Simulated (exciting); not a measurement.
# The Si L₂,₃ absorption edge of SiO₂ from the Bethe–Salpeter equation

Stishovite (SiO₂) (space group P4₂/mnm, No. 136); a = 4.177 Å and c = 2.665 Å. The absorbing Si atom has six O at 1.76 to 1.81 Å as nearest neighbours. The Si L₂,₃ edge comes from the Bethe–Salpeter equation on PBE bands in exciting, an all-electron program, with 18 empty bands on 3 × 3 × 5 k-points and a Lorentzian half width of 0.45 eV. One curve leaves out the interaction between the excited electron and the core hole.

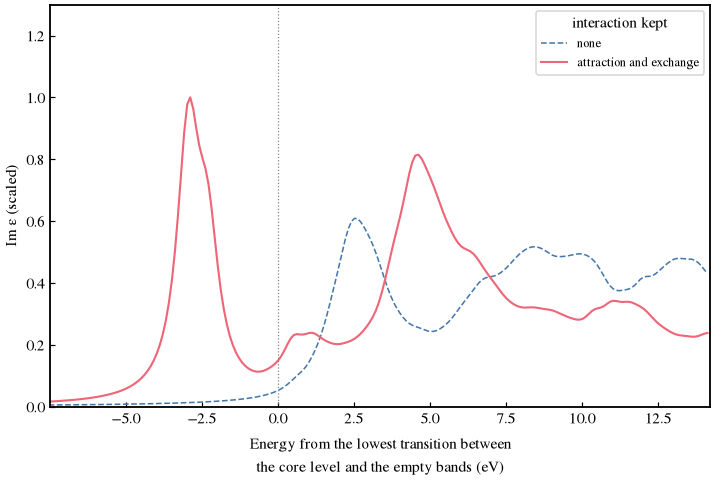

In the range drawn the curve without any interaction is highest at 2.6 eV, the one with the full interaction at −2.9 eV. Of the absorption drawn, the part below 3 eV rises from 18 to 35 %: the attraction between the electron and the hole moves weight down. The maximum at −2.9 eV lies under the onset: there the electron is bound to the core hole. On 45 k-points such energies aren't converged. Fine structure above the first lines is partly a ripple of the mesh. Absolute edge energies aren't given, since Kohn–Sham levels miss them by far.

Values given without a source come from calculations.

Wall times in the study that this comes from, which may hold more runs than are used here (exciting, PBE, LAPW, SiO2, 6 atoms), on shared hosts:

| run | k-mesh | empty bands | hardware | runs | wall time |
| --- | --- | --- | --- | --- | --- |
| SCF | 4×4×6 | – | 2 MPI ranks of Arm Neoverse V1 | 2 | 3 to 3.1 min each |
| core-level BSE | 3×3×5 | 18 | 2 MPI ranks of Arm Neoverse V1 | 1 | 19 min |
| independent-particle core spectrum, from stored matrix elements | 3×3×5 | 18 | 2 threads of Arm Neoverse V1 | 1 | 1.5 s |

Each time is that of one step. Some steps read the files of earlier runs, which need not all be listed here.
